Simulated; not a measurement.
Run report: CH6AlClSi, single-point calculation

- system: CH6AlClSi
- method: RKS B3LYP-D4/def2-TZVPP

The geometry comes from this level: PBE0-D4/def2-TZVP. Figures and captions count atoms from 1; the log counts them from 0 in places.

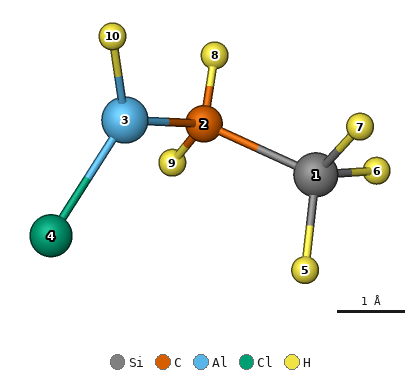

The structure (ball-and-stick view, seen at a tilt; atoms are numbered from 1 in the order of the input). Sticks mark near contacts.

### Summary

| quantity | value |
| --- | --- |
| outcome | converged |
| total energy | −28137.5141 eV |
| mean-field energy | −28137.1514 eV |
| dispersion energy | −0.3627 eV |
| SCF solution under orbital rotations | stable |
| HOMO | −8.00 eV |
| LUMO | −1.51 eV |
| largest force (length of the vector) | 0.216 eV/Å |
| dipole moment | 1.80 D |
| hardware | 2 threads of Intel Xeon @ 2.50GHz, 11 GiB of memory available, shared host |
| wall time | 12 s (CPU time 22 s) |
| peak memory | 0.7 GiB |

### Input
```yaml
crystal:
  periodic: [false, false, false]
  atoms:
    - {symbol: Si, position_ang: [-0.850819, 1.172208, 0.163221]}
    - {symbol: C, position_ang: [-0.052129, -0.438134, 0.676844]}
    - {symbol: Al, position_ang: [1.246232, -1.112348, -0.589131]}
    - {symbol: Cl, position_ang: [0.540439, -2.212019, -2.234703]}
    - {symbol: H, position_ang: [-1.619534, 0.984985, -1.096479]}
    - {symbol: H, position_ang: [-1.772001, 1.700357, 1.205662]}
    - {symbol: H, position_ang: [0.195663, 2.202926, -0.090157]}
    - {symbol: H, position_ang: [0.439284, -0.285583, 1.644543]}
    - {symbol: H, position_ang: [-0.846666, -1.180900, 0.809387]}
    - {symbol: H, position_ang: [2.802629, -0.882692, -0.486284]}
basis:
  gaussian: {orbitals: def2-TZVPP}
hamiltonian: {xc: {name: B3LYP}, dispersion: d4}
output: {forces: true, orbitals: {seedname: orbitals}}
```

Launched with:
```bash
dft run in.yaml --threads 2 --pin off --events-out ev --progress --plain --max-ram 4352MiB
```

### What the program printed
```
Functional definition: B3LYP
  name "B3LYP"
  cite "Stephens, Devlin, Chabalowski & Frisch, J. Phys. Chem. 98, 11623 (1994) doi:10.1021/j100096a001"
  cite "Becke, Phys. Rev. A 38, 3098 (1988) doi:10.1103/PhysRevA.38.3098"
  cite "Lee, Yang & Parr, Phys. Rev. B 37, 785 (1988) doi:10.1103/PhysRevB.37.785"
  cite "Vosko, Wilk & Nusair, Can. J. Phys. 58, 1200 (1980) doi:10.1139/p80-159"
  parameter a0 = 0.2
  parameter ax = 0.72
  parameter ac = 0.81
  exchange = (1 - a0 - ax)*slater_x + ax*b88_x + a0*exact_x
  correlation = (1 - ac)*vwn_rpa_c + ac*lyp_c
1431 factors; their error is unknown
mean field evaluation 1: about -28129.2178 eV, gradient 5.9e1 eV
mean field evaluation 2: about -28120.9071 eV, gradient 7.4e1 eV
mean field evaluation 4: about -28137.0895 eV, gradient 3.6e0 eV
mean field evaluation 8: about -28137.1141 eV, gradient 4.9e-2 eV
mean field evaluation 16: about -28137.1511 eV, gradient 2.0e-5 eV
mean field -28137.15106813 eV, -1034.0212297078 hartree, gradient 2.0e-5 eV, S^2 0.000000; 0 other end points of the search recorded, 0 dependent functions left out
the calculation of the forces begins
reference -28137.15137947 eV, -1034.0212411492 hartree; 28, 28 occupied and 213, 213 virtual orbitals, 1431 factors
Total energy: -28137.51411795 eV, -1034.0345715425 hartree
Atom 0 at    -0.850819     1.172208     0.163221 Å, force    -0.100970     0.169630    -0.036695 eV/Å
Atom 1 at    -0.052129    -0.438134     0.676844 Å, force    -0.005186    -0.057105     0.077454 eV/Å
Atom 2 at     1.246232    -1.112348    -0.589131 Å, force     0.199479     0.022496     0.078701 eV/Å
Atom 3 at     0.540439    -2.212019    -2.234703 Å, force    -0.045887    -0.066460    -0.108480 eV/Å
Atom 4 at    -1.619534     0.984985    -1.096479 Å, force     0.049557     0.015275     0.083374 eV/Å
Atom 5 at    -1.772001     1.700357     1.205662 Å, force     0.055995    -0.027810    -0.069099 eV/Å
Atom 6 at     0.195663     2.202926    -0.090157 Å, force    -0.066127    -0.064214     0.014800 eV/Å
Atom 7 at     0.439284    -0.285583     1.644543 Å, force    -0.038999    -0.023014    -0.046616 eV/Å
Atom 8 at    -0.846666    -1.180900     0.809387 Å, force     0.055498     0.038739     0.010863 eV/Å
Atom 9 at     2.802629    -0.882692    -0.486284 Å, force    -0.103360    -0.007538    -0.004303 eV/Å
Dipole moment:     0.026834     0.034308     0.371632 e Å
```

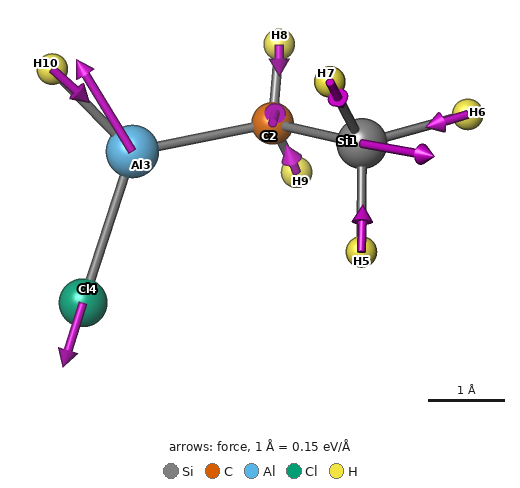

Forces on the atoms as pink arrows (ball-and-stick view, seen at a tilt; atoms are numbered from 1 in the order of the input). The largest act on Al3 (0.22 eV/Å); Si1 (0.20 eV/Å); Cl4 (0.14 eV/Å); H5, H10 (0.10 eV/Å), among others. The geometry is not a stationary point of this energy.

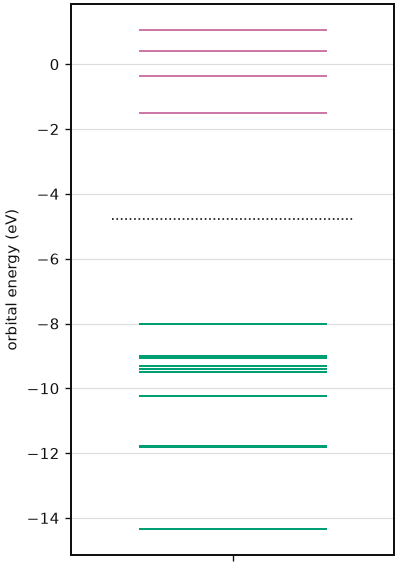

Orbital energies near the frontier; the dotted line parts filled from empty levels, and levels within 0.02 eV of each other stand side by side. Highest filled −8.00 eV, lowest empty −1.51 eV, 6.49 eV apart.

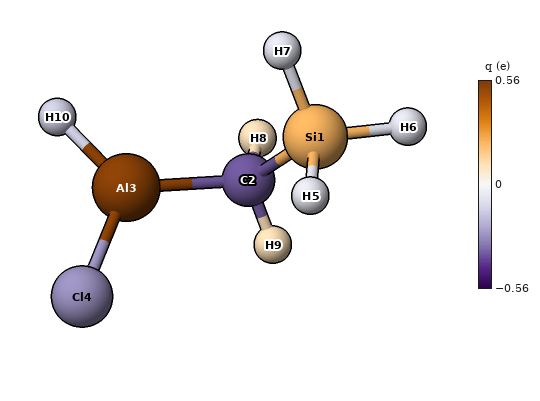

Mulliken charges, as the colour of each atom (ball-and-stick view, seen at a tilt; atoms are numbered from 1 in the order of the input). By element: Si +0.23, C −0.37, Al +0.53, Cl −0.27 and H −0.13 to +0.11 e.
